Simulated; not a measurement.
## Tl_Li-Te_F (+1) in a 54-atom cell of LiF (Fm-3m)

One charge state (+1) of a complex in LiF (Fm-3m), run in a cell of 54 host atoms with 1 Li and 1 F taken out and 1 Tl and 1 Te put in.

Calculated with an electronic-structure code; plane-wave PAW DFT, PBEsol; relaxation and single points of a defect supercell at fixed charge in a uniform background.

### Step 1. Starting point

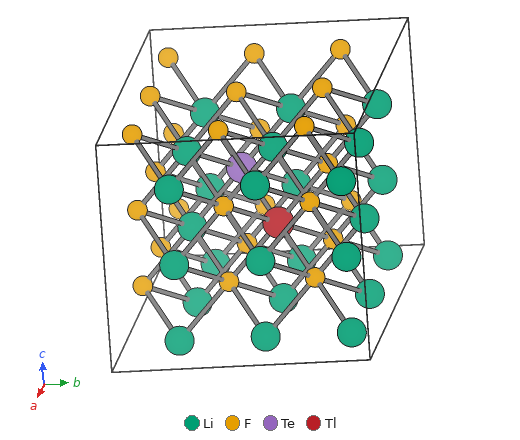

The cell as given, slightly off an axis (lithium teal, fluorine orange, tellurium purple, thallium red).

The cell holds 54 atoms: 26 Li, 26 F, 1 Te and 1 Tl. Cell: a = 8.499 Å, b = 8.499 Å, c = 8.499 Å, α = 60.0°, β = 60.0°, γ = 60.0°. It derives from LiF (space group Fm-3m). Nearest the centre at fractional (0.583, 0.583, 0.417): Te28 at 1.00 Å, Tl51 at 1.00 Å, Li33 at 2.24 Å, Li45 at 2.24 Å, F44 at 2.24 Å, F32 at 2.24 Å, Li35 at 2.24 Å, Li47 at 2.24 Å. The cell carries charge +1.

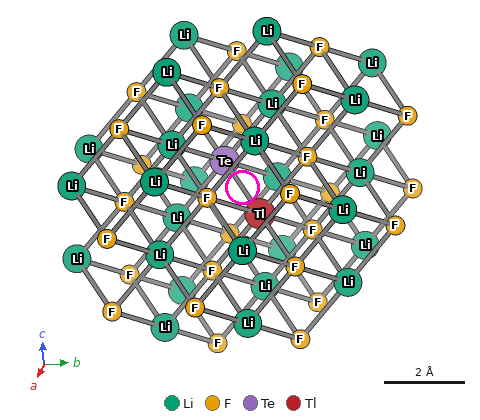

The atoms within 5 Å of the centre. A ring marks the centre wherever it is empty.

The host's dielectric constants go in as inputs: 2.09 for the electrons alone, 9.46 with the ions, from a response run on this crystal (DFPT, PBEsol) at that run's own cell.

The cell's shortest repeat is 8.5 Å.

### Step 2. Relaxing the atoms, PBEsol

Each atom starts 0.05 Å or so off its site in a random direction: a symmetric start keeps its symmetry, and would miss off-centre moves and Jahn–Teller distortions. Forces are taken at one point at (¼, ¼, ¼). The cell holds 1 electron fewer than the neutral one, with a uniform background that keeps it neutral on the whole.

Input file qp1.relax/input.yaml:

```yaml
crystal:
  lattice:
    - [0.0, 6.00988155, 6.00988155]
    - [6.00988155, 0.0, 6.00988155]
    - [6.00988155, 6.00988155, 0.0]
  atoms:
    - { symbol: Li, position: [0.0, 0.0, 0.0] }
    - { symbol: F, position: [0.16666667, 0.16666667, 0.16666667] }
    - { symbol: Li, position: [0.0, 0.0, 0.33333333] }
    - { symbol: F, position: [0.16666667, 0.16666667, 0.5] }
    - { symbol: Li, position: [0.0, 0.0, 0.66666667] }
    - { symbol: F, position: [0.16666667, 0.16666667, 0.83333333] }
    - { symbol: Li, position: [0.0, 0.33333333, 0.0] }
    - { symbol: F, position: [0.16666667, 0.5, 0.16666667] }
    - { symbol: Li, position: [0.0, 0.33333333, 0.33333333] }
    - { symbol: F, position: [0.16666667, 0.5, 0.5] }
    - { symbol: Li, position: [0.0, 0.33333333, 0.66666667] }
    - { symbol: F, position: [0.16666667, 0.5, 0.83333333] }
    - { symbol: Li, position: [0.0, 0.66666667, 0.0] }
    - { symbol: F, position: [0.16666667, 0.83333333, 0.16666667] }
    - { symbol: Li, position: [0.0, 0.66666667, 0.33333333] }
    - { symbol: F, position: [0.16666667, 0.83333333, 0.5] }
    - { symbol: Li, position: [0.0, 0.66666667, 0.66666667] }
    - { symbol: F, position: [0.16666667, 0.83333333, 0.83333333] }
    - { symbol: Li, position: [0.33333333, 0.0, 0.0] }
    - { symbol: F, position: [0.5, 0.16666667, 0.16666667] }
    - { symbol: Li, position: [0.33333333, 0.0, 0.33333333] }
    - { symbol: F, position: [0.5, 0.16666667, 0.5] }
    - { symbol: Li, position: [0.33333333, 0.0, 0.66666667] }
    - { symbol: F, position: [0.5, 0.16666667, 0.83333333] }
    - { symbol: Li, position: [0.33333333, 0.33333333, 0.0] }
    - { symbol: F, position: [0.5, 0.5, 0.16666667] }
    - { symbol: Li, position: [0.33333333, 0.33333333, 0.33333333] }
    - { symbol: Te, position: [0.5, 0.5, 0.5] }
    - { symbol: Li, position: [0.33333333, 0.33333333, 0.66666667] }
    - { symbol: F, position: [0.5, 0.5, 0.83333333] }
    - { symbol: Li, position: [0.33333333, 0.66666667, 0.0] }
    - { symbol: F, position: [0.5, 0.83333333, 0.16666667] }
    - { symbol: Li, position: [0.33333333, 0.66666667, 0.33333333] }
    - { symbol: F, position: [0.5, 0.83333333, 0.5] }
    - { symbol: Li, position: [0.33333333, 0.66666667, 0.66666667] }
    - { symbol: F, position: [0.5, 0.83333333, 0.83333333] }
    - { symbol: Li, position: [0.66666667, 0.0, 0.0] }
    - { symbol: F, position: [0.83333333, 0.16666667, 0.16666667] }
    - { symbol: Li, position: [0.66666667, 0.0, 0.33333333] }
    - { symbol: F, position: [0.83333333, 0.16666667, 0.5] }
    - { symbol: Li, position: [0.66666667, 0.0, 0.66666667] }
    - { symbol: F, position: [0.83333333, 0.16666667, 0.83333333] }
    - { symbol: Li, position: [0.66666667, 0.33333333, 0.0] }
    - { symbol: F, position: [0.83333333, 0.5, 0.16666667] }
    - { symbol: Li, position: [0.66666667, 0.33333333, 0.33333333] }
    - { symbol: F, position: [0.83333333, 0.5, 0.5] }
    - { symbol: Li, position: [0.66666667, 0.33333333, 0.66666667] }
    - { symbol: F, position: [0.83333333, 0.5, 0.83333333] }
    - { symbol: Li, position: [0.66666667, 0.66666667, 0.0] }
    - { symbol: F, position: [0.83333333, 0.83333333, 0.16666667] }
    - { symbol: Tl, position: [0.66666667, 0.66666667, 0.33333333] }
    - { symbol: F, position: [0.83333333, 0.83333333, 0.5] }
    - { symbol: Li, position: [0.66666667, 0.66666667, 0.66666667] }
    - { symbol: F, position: [0.83333333, 0.83333333, 0.83333333] }
  host:
    repeats: [3, 3, 3]
    atoms:
      - { symbol: Li, position: [0.0, 0.0, 0.0] }
      - { symbol: F, position: [0.5, 0.5, 0.5] }
total_charge: 1
basis:
  ecutwfc: 420
  xc_grid: 2
hamiltonian:
  xc: pbesol
  pseudopotentials: { kind: paw, paw: { folder: soft_1 }, xc_functional: pbe }
kpoints:
  mp_grid: { grid: [1, 1, 1], shift: [0.25, 0.25, 0.25] }
scf:
  occupations: { method: fixed }
  max_iter: 100
output:
  forces: true
  charged_corrections:
    epsilon: 2.09
    static_epsilon: 9.46
    defect_position: [0.583333, 0.583333, 0.416667]
relax:
  f_tol: 0.02
  max_steps: 80
  random_displacement: { amplitude: 0.05, seed: 6548 }
checkpoint:
  write: "../qp1.relax.run"
  compress: false
  write_wavefunctions: true
  write_every: 100000
```

Run with:

```sh
> dft run input.yaml --threads 4 --pin off --max-ram 7536MiB --backend cpu --events-out ev --progress --plain --runs-dir out
```

Numbers of over 12 decimals in the logs are rounded to 6 here.

Output:

```text
[... repeated set-up lines and file paths are left out, and long positions are rounded to six places ...]
Engine: dft, aarch64-unknown-linux-gnu
Pseudopotentials: kind: paw
Pseudopotential: Li, paw, valence charge 3, recommended cutoff 420 eV (normal), soft_1/Li.paw
Pseudopotential: F, paw, valence charge 7, recommended cutoff 420 eV (normal), soft_1/F.paw
Pseudopotential: Te, paw, valence charge 16, recommended cutoff 420 eV (normal), soft_1/Te.paw
Pseudopotential: Tl, paw, valence charge 13, recommended cutoff 420 eV (normal), soft_1/Tl.paw
Functional definition: PBEsol
  exchange = pbesol_x
  correlation = pbesol_c
Crystal: 54 atoms, lattice volume = 434.138 Å³
Basis set: ecut = 420 eV, 8441 PW (Γ), exchange–correlation on 120×120×120 points (8 copies of the dense FFT grid, shifted against one another)
Bands: 198, of which v1, the nominal top of the filled ones, is band 144 counted from 1 (143 counted from 0)
Symmetry: 1 space group operations
k-points: 1
Non-local potential: Li, projectors of the file, l = 0: 3, l = 1: 2, l = 2: 1
Non-local potential: F, projectors of the file, l = 0: 2, l = 1: 2, l = 2: 1
Non-local potential: Te, projectors of the file, l = 0: 2, l = 1: 2, l = 2: 2, l = 3: 1
Non-local potential: Tl, projectors of the file, l = 0: 2, l = 1: 2, l = 2: 2, l = 3: 1
PAW form: soft (Blöchl's): semilocal exchange-correlation on the pseudo side does not see the compensation charge
PAW frozen core: F, regenerated for the run's functional, and the local potential with it (the file was generated under x = pbe(κ = 0.804, μ = 0.219515), c = pbe(β = 0.066725))
PAW frozen core: Te, regenerated for the run's functional, and the local potential with it (the file was generated under x = pbe(κ = 0.804, μ = 0.219515), c = pbe(β = 0.066725))
PAW frozen core: Tl, regenerated for the run's functional, and the local potential with it (the file was generated under x = pbe(κ = 0.804, μ = 0.219515), c = pbe(β = 0.066725))
PAW one-centre angular grid: Li, 110 points (default); XC on 64 Gauss nodes
PAW one-centre angular grid: F, 110 points (default); XC on 64 Gauss nodes
PAW one-centre angular grid: Te, 590 points (default); XC on 64 Gauss nodes
PAW one-centre angular grid: Tl, 590 points (default); XC on 64 Gauss nodes
Initial density: superposition of atomic densities (chi_scale 0.1, normalization cell, long waves 29 % of neutral atoms scaled as one to the charged cell's electrons (reshape's long-wave potential 1.29 eV rms, cloud 2.02 Å wide))
Initial wavefunctions: pseudopotential atomic-orbital guess
Functional: x = pbesol(κ = 0.804, μ = 0.123457), c = pbesol(β = 0.046)
SCF iter   1: F=—  HF=-44381.446119 eV  |F-HF|=—  |Δ(HF+E_count)|=         —  Δρ=1.06e-1  dr2=8.66e1  ethr=3.10e-3  ⟨swp⟩=10.0  Hψ=732  notcnv=0  defer=51
preconditioner: auto → Resta (q_TF=auto, 2.548 Å⁻¹)  ε∞=3.0  [insulator: Δε(μ)=2.270 eV  Ē_g=18.929 eV  n_scr=112 (ndim 8)  ℏωp=26.8 eV  f_vac=0.000  ε∞_Penn≈3.0]
SCF iter   2: F=—  HF=-44358.579533 eV  |F-HF|=—  |Δ(HF+E_count)|=    2.29e1  Δρ=4.90e-2  dr2=1.45e1  ethr=3.10e-3  ⟨swp⟩=5.0  Hψ=344  notcnv=0  defer=51
SCF iter   3: F=—  HF=-44354.668640 eV  |F-HF|=—  |Δ(HF+E_count)|=    3.91e0  Δρ=2.00e-2  dr2=2.22e0  ethr=3.10e-3  ⟨swp⟩=3.0  Hψ=328  notcnv=0  defer=51
SCF iter   4: F=—  HF=-44354.046284 eV  |F-HF|=—  |Δ(HF+E_count)|=   6.22e-1  Δρ=5.89e-3  dr2=1.53e-1  ethr=7.70e-4  ⟨swp⟩=3.0  Hψ=297  notcnv=0  defer=52
SCF iter   5: F=—  HF=-44354.042619 eV  |F-HF|=—  |Δ(HF+E_count)|=   3.67e-3  Δρ=2.00e-3  dr2=1.30e-2  ethr=5.30e-5  ⟨swp⟩=3.0  Hψ=309  notcnv=0  defer=51
SCF iter   6: F=—  HF=-44354.043543 eV  |F-HF|=—  |Δ(HF+E_count)|=   9.25e-4  Δρ=1.06e-3  dr2=3.16e-3  ethr=4.51e-6  ⟨swp⟩=2.0  Hψ=265  notcnv=0  defer=52
SCF iter   7: F=—  HF=-44354.043369 eV  |F-HF|=—  |Δ(HF+E_count)|=   1.75e-4  Δρ=3.33e-4  dr2=3.51e-4  ethr=1.10e-6  ⟨swp⟩=2.0  Hψ=310  notcnv=0  defer=52
SCF iter   8: F=—  HF=-44354.043364 eV  |F-HF|=—  |Δ(HF+E_count)|=   4.84e-6  Δρ=6.83e-5  dr2=2.25e-5  ethr=1.22e-7  ⟨swp⟩=2.0  Hψ=263  notcnv=0  defer=52
SCF iter   9: F=-44354.043365 eV  HF=-44354.043367 eV  |F-HF|=1.52e-6  |Δ(HF+E_count)|=   2.82e-6  Δρ=2.93e-5  dr2=2.64e-6  ethr=3.47e-9  ⟨swp⟩=4.0  Hψ=603  notcnv=0
SCF 1 converged in 9 iterations: F = -44354.043365 eV  dr2 = 2.64e-6
  greatest PAW one-centre occupation: 1.000 electrons in one spin orbital (limit 2), on the Li atom at site 46 (counted from 0), in its partial waves of l = 0
relax step   1: F+E_penalty+E_count = -44354.04336537 eV  Δ(F+E_penalty+E_count) = +0.000e0 eV  max|allowed force component| = 1.555e1 eV/Å  Δτ_max = 0.0000 Å  (9 SCF iters, dr2 threshold 1.00e-5 eV, accepted)
[... the SCF cycles and remarks between the steps are left out from here to the last step ...]
relax step   2: F+E_penalty+E_count = -44360.37139765 eV  Δ(F+E_penalty+E_count) = -6.328e0 eV  max|allowed force component| = 5.775e0 eV/Å  Δτ_max = 0.1911 Å  (6 SCF iters, dr2 threshold 1.00e-4 eV, accepted)
relax step   3: F+E_penalty+E_count = -44364.42220130 eV  Δ(F+E_penalty+E_count) = -4.051e0 eV  max|allowed force component| = 2.698e0 eV/Å  Δτ_max = 0.2000 Å  (7 SCF iters, dr2 threshold 1.00e-4 eV, accepted)
relax step   4: F+E_penalty+E_count = -44364.68579571 eV  Δ(F+E_penalty+E_count) = -2.636e-1 eV  max|allowed force component| = 4.896e0 eV/Å  Δτ_max = 0.2000 Å  (6 SCF iters, dr2 threshold 1.00e-4 eV, accepted)
relax step   5: F+E_penalty+E_count = -44365.12281636 eV  Δ(F+E_penalty+E_count) = -4.370e-1 eV  max|allowed force component| = 5.044e-1 eV/Å  Δτ_max = 0.1384 Å  (6 SCF iters, dr2 threshold 1.00e-4 eV, accepted)
relax step   6: F+E_penalty+E_count = -44365.04233828 eV  Δ(F+E_penalty+E_count) = +8.048e-2 eV  max|allowed force component| = 3.884e-1 eV/Å  Δτ_max = 0.2000 Å  (6 SCF iters, dr2 threshold 1.59e-5 eV, rejected (line search))
relax step   7: F+E_penalty+E_count = -44365.16214351 eV  Δ(F+E_penalty+E_count) = -3.933e-2 eV  max|allowed force component| = 1.925e-1 eV/Å  Δτ_max = 0.1000 Å  (8 SCF iters, accepted)
relax step   8: F+E_penalty+E_count = -44365.18106866 eV  Δ(F+E_penalty+E_count) = -1.893e-2 eV  max|allowed force component| = 1.007e-1 eV/Å  Δτ_max = 0.1000 Å  (7 SCF iters, dr2 threshold 2.32e-6 eV, accepted)
relax step   9: F+E_penalty+E_count = -44365.20932079 eV  Δ(F+E_penalty+E_count) = -2.825e-2 eV  max|allowed force component| = 2.066e-1 eV/Å  Δτ_max = 0.1476 Å  (7 SCF iters, dr2 threshold 1.48e-6 eV, accepted)
relax step  10: F+E_penalty+E_count = -44365.23493820 eV  Δ(F+E_penalty+E_count) = -2.562e-2 eV  max|allowed force component| = 3.481e-1 eV/Å  Δτ_max = 0.1952 Å  (7 SCF iters, dr2 threshold 1.17e-5 eV, accepted)
relax step  11: F+E_penalty+E_count = -44365.35602601 eV  Δ(F+E_penalty+E_count) = -1.211e-1 eV  max|allowed force component| = 1.385e-1 eV/Å  Δτ_max = 0.2000 Å  (6 SCF iters, dr2 threshold 1.00e-4 eV, accepted)
relax step  12: F+E_penalty+E_count = -44365.41957173 eV  Δ(F+E_penalty+E_count) = -6.355e-2 eV  max|allowed force component| = 1.896e-1 eV/Å  Δτ_max = 0.1950 Å  (8 SCF iters, dr2 threshold 3.04e-6 eV, accepted)
relax step  13: F+E_penalty+E_count = -44365.42111669 eV  Δ(F+E_penalty+E_count) = -1.545e-3 eV  max|allowed force component| = 2.915e-1 eV/Å  Δτ_max = 0.1829 Å  (7 SCF iters, dr2 threshold 5.69e-6 eV, accepted)
relax step  14: F+E_penalty+E_count = -44365.45328328 eV  Δ(F+E_penalty+E_count) = -3.217e-2 eV  max|allowed force component| = 8.109e-2 eV/Å  Δτ_max = 0.0710 Å  (6 SCF iters, dr2 threshold 8.50e-5 eV, accepted)
relax step  15: F+E_penalty+E_count = -44365.45463089 eV  Δ(F+E_penalty+E_count) = -1.348e-3 eV  max|allowed force component| = 6.414e-2 eV/Å  Δτ_max = 0.0152 Å  (6 SCF iters, dr2 threshold 5.09e-7 eV, accepted)
SCF iter   1: F=—  HF=-44365.454307 eV  |F-HF|=—  |Δ(HF+E_count)|=         —  Δρ=4.26e-4  dr2=3.28e-4  ethr=2.02e-6  ⟨swp⟩=5.0  Hψ=369  notcnv=0  defer=52
SCF iter   2: F=—  HF=-44365.454321 eV  |F-HF|=—  |Δ(HF+E_count)|=   1.33e-5  Δρ=2.08e-4  dr2=6.92e-5  ethr=1.14e-7  ⟨swp⟩=2.0  Hψ=291  notcnv=0  defer=51
SCF iter   3: F=—  HF=-44365.454913 eV  |F-HF|=—  |Δ(HF+E_count)|=   5.92e-4  Δρ=5.75e-5  dr2=9.73e-6  ethr=2.40e-8  ⟨swp⟩=2.0  Hψ=266  notcnv=0  defer=50
SCF iter   4: F=—  HF=-44365.454912 eV  |F-HF|=—  |Δ(HF+E_count)|=   5.92e-7  Δρ=2.12e-5  dr2=1.33e-6  ethr=3.38e-9  ⟨swp⟩=2.0  Hψ=261  notcnv=0  defer=50
SCF iter   5: F=-44365.454912 eV  HF=-44365.454912 eV  |F-HF|=6.77e-10  |Δ(HF+E_count)|=   1.22e-7  Δρ=5.21e-6  dr2=8.59e-8  ethr=3.47e-11  ⟨swp⟩=3.0  Hψ=724  notcnv=0
SCF 16 converged in 5 iterations: F = -44365.454912 eV  dr2 = 8.59e-8
relax step  16: F+E_penalty+E_count = -44365.45491195 eV  Δ(F+E_penalty+E_count) = -2.811e-4 eV  max|allowed force component| = 1.269e-2 eV/Å  Δτ_max = 0.0050 Å  (5 SCF iters, accepted)
NSCF: frozen V_eff on 1 k-points
the band table was solved once a step of the walk had ended and its energy, with any forces and stress, was formed, with the checks that follow a solve (951 applications of the Hamiltonian). They found nothing against the state; [...]
SCF converged after 5 iterations
Free energy (F): -44365.454912 eV
Harris-Foulkes:  -44365.454912 eV  (|F-HF|=6.77e-10)
Internal energy: -44365.454912 eV  (E = F + TS)
E sigma→0 (E₀):  -44365.454912 eV
Fermi energy:    6.240509 eV
--- Per-component energies (eV) ---
  E_band       = -2981.712238
  E_kinetic    = 6081.902091
  E_local      = -18483.794514  (includes V_loc(G=0)·N_el)
  E_nonlocal   = 2168.549329
  E_hartree    = 6669.477758
  E_xc         = -2541.499124
  E_vxc        = -3114.262749  (∫ρ·V_xc dr)
  E_paw        = -20384.193852  (= ΣΔE_a)
  E_vpaw       = -2973.084422  (= ΣTr[D̂ρ^β])
  E_aug_tail   = 0.025138  (compensation charges beyond the density's cutoff)
  E_ewald      = -17877.438391
  E_core_change = 1.516653  (= ΣΔE_core)
  E_smearing   = -0.000000  (= −TS)
  E_closure    = -0.000000  (closes the sum)
  E_deformation_potential = 17.305482  (in the stress; not in F)
  Σ components = -44365.454912   (vs F -44365.454912, Δ=0.00e0)
--- Forces (eV/Å), atoms counted from 1 ---
  atom   1  Li    -0.00079124     0.00046135     0.00076183
  atom   2  F     -0.00071493     0.00017271    -0.00025730
  [... 25 atoms left out ...]
  atom  28  Te     0.00285829     0.00454627    -0.00524363
  [... 3 atoms left out ...]
  atom  32  F      0.00020085     0.00046162     0.00065869
  atom  33  Li     0.00031248    -0.00432285    -0.00413579
  atom  34  F     -0.00562435     0.00185694     0.00119808
  atom  35  Li    -0.00092900     0.00094519    -0.00052880
  [... 8 atoms left out ...]
  atom  44  F      0.00134233     0.00135278     0.00026744
  atom  45  Li     0.00033726     0.00201489    -0.00129362
  atom  46  F      0.00133538    -0.00174524    -0.00036088
  atom  47  Li    -0.00093081    -0.00360106    -0.00218869
  [... 3 atoms left out ...]
  atom  51  Tl     0.00272441     0.01269254    -0.00530114
  [... 3 atoms left out ...]
  max |Σ_I F_I| component: 2.55e-4 eV/Å
--- Charged-cell corrections in eV (Makov–Payne, q = +1.000 e, ε = 9.460) ---
  F (periodic)     = -44365.454912  (uncorrected; the corrections below are reported, never added to it)
  E_corr1          = +0.290309  (monopole, q²α_M/2εL)
  F Makov-Payne    = -44365.164603  (F + E_corr1; no measured alignment; for a localised charge, not one spread in a band: unchecked)
  no potential alignment in this run, which stands beside a crystal: run the host's input off dft write-host-input, and read the two finished runs by dft place-levels (neither reads a slab, a wire or a sheet, whose cell leaves a vacuum)
--- Band table (eV) ---
  k-point 0: bands = ["-37.9009", "-37.7924", "-37.7899", "-37.7399", [... 190 left out ...] "19.5054", "19.6118", "19.7331", "19.8462"]
--- Relaxed structure (16 steps of the walk, 15 accepted, 0 SCFs on fresh bases) ---
  F+E_penalty+E_count = -44365.45491195 eV   max|allowed force component| = 1.269e-2 eV/Å
  atoms:
    - { symbol: Li, position: [0.001441, 0.006128, -0.011680] }
    - { symbol: F, position: [0.165141, 0.168915, 0.158683] }
    [... 25 atoms left out ...]
    - { symbol: Te, position: [0.546501, 0.421946, 0.578952] }
    [... 3 atoms left out ...]
    - { symbol: F, position: [0.471544, 0.854903, 0.144997] }
    - { symbol: Li, position: [0.325110, 0.666239, 0.330467] }
    - { symbol: F, position: [0.476314, 0.862958, 0.518889] }
    - { symbol: Li, position: [0.293830, 0.708059, 0.671642] }
    [... 8 atoms left out ...]
    - { symbol: F, position: [0.852329, 0.482858, 0.127386] }
    - { symbol: Li, position: [0.700478, 0.305179, 0.306843] }
    - { symbol: F, position: [0.892510, 0.489509, 0.497095] }
    - { symbol: Li, position: [0.730638, 0.401313, 0.733035] }
    [... 3 atoms left out ...]
    - { symbol: Tl, position: [0.677098, 0.682566, 0.311928] }
    [... 3 atoms left out ...]
```

Run time: 72 s. Hardware: 4 threads of Arm Neoverse V1, shared host; peak memory 0.89 GiB; 4.4 min of CPU time.

Step by step:

```tsv
step	energy less that of the first step (eV)	largest force component (eV/Å)
1	0.0000	15.5473
2	-6.3280	5.7753
3	-10.3788	2.6978
4	-10.6424	4.8956
5	-11.0795	0.5044
6	-10.9990	0.3884
7	-11.1188	0.1925
8	-11.1377	0.1007
9	-11.1660	0.2066
10	-11.1916	0.3481
11	-11.3127	0.1385
12	-11.3762	0.1896
13	-11.3778	0.2915
14	-11.4099	0.0811
15	-11.4113	0.0641
16	-11.4115	0.0127
```

Relaxation step 6 was tried and not accepted.

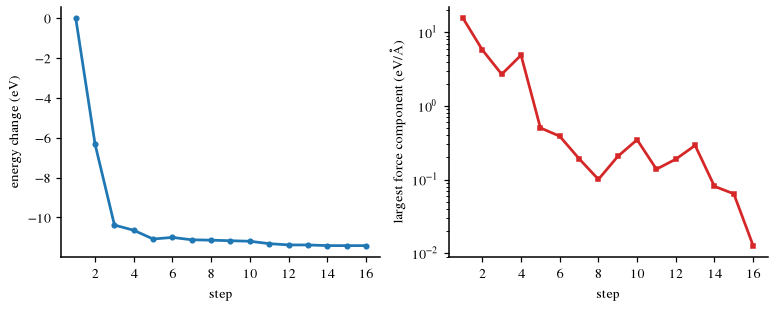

Energy and largest force along the relaxation.

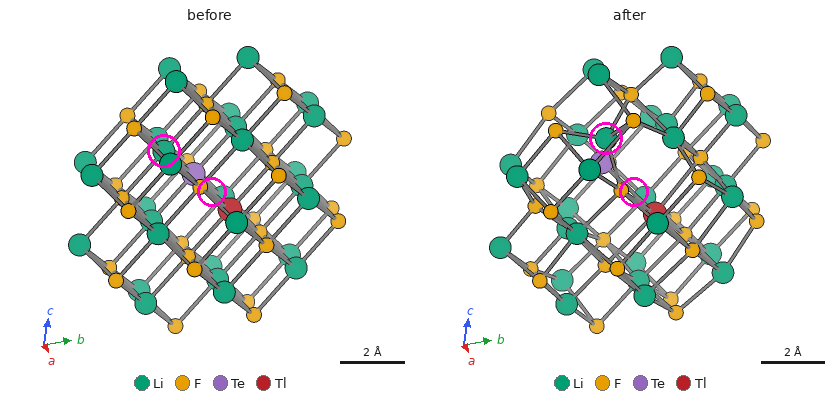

Before and after: the atoms that start within 5 Å of the centre. Li47, which moves most, is ringed if it is among them. A ring with no atom in it marks the empty centre.

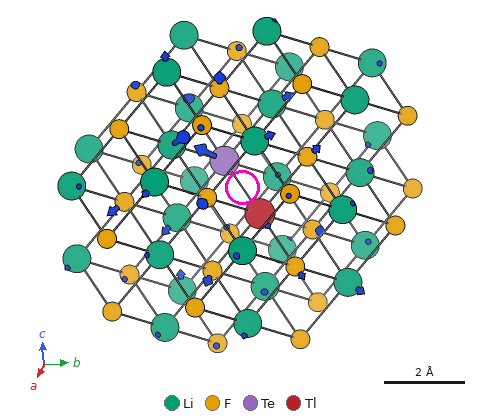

Displacements in the relaxation from the typed sites near the centre, scaled, the mean shift taken out; the longest in the cell stands for 1.38 Å. A ring marks the centre wherever it is empty.

The atoms that moved most (Å, from the sites as typed, ahead of the random displacement, the mean shift of all atoms taken out):

```tsv
atom	dx	dy	dz	length
Li47	0.807	0.787	0.788	1.375
Te28	0.005	0.757	-0.195	0.782
F46	-0.081	0.341	0.288	0.454
F30	0.344	0.292	-0.008	0.452
F40	-0.401	0.090	-0.026	0.411
Li29	0.026	-0.192	-0.346	0.397
F44	-0.339	-0.119	0.006	0.360
Li35	0.278	-0.204	0.006	0.345
```

The largest force component ends at 0.0127 eV/Å, within the tolerance of 0.02 eV/Å. The energy fell by 11.41 eV, counted from the randomly displaced start.

The atoms nearest to the centre after the run:

```tsv
atom	distance (Å)
Tl51	1.162
Te28	1.410
Li33	2.323
Li35	2.496
F32	2.497
F34	2.519
Li45	2.525
F44	2.555
```

(Continued in part 2 of 2.)

[Logs are printed without paths, hosts, clocks, repeated set-up lines and the standing remarks that a program may print on its own settings, such as how far it seeks lower states.]

[Hosts, paths, dates, database ids (printed as entryN), source tags and the programs' standing remarks are cut or masked in the printed files.]

[A defect's name tells the site on which it was built; relaxed atoms can leave that site.]

[For some hosts the program warned that the k-mesh of the response run may be too coarse for force constants and the static dielectric constant; such warnings are not shown here.]
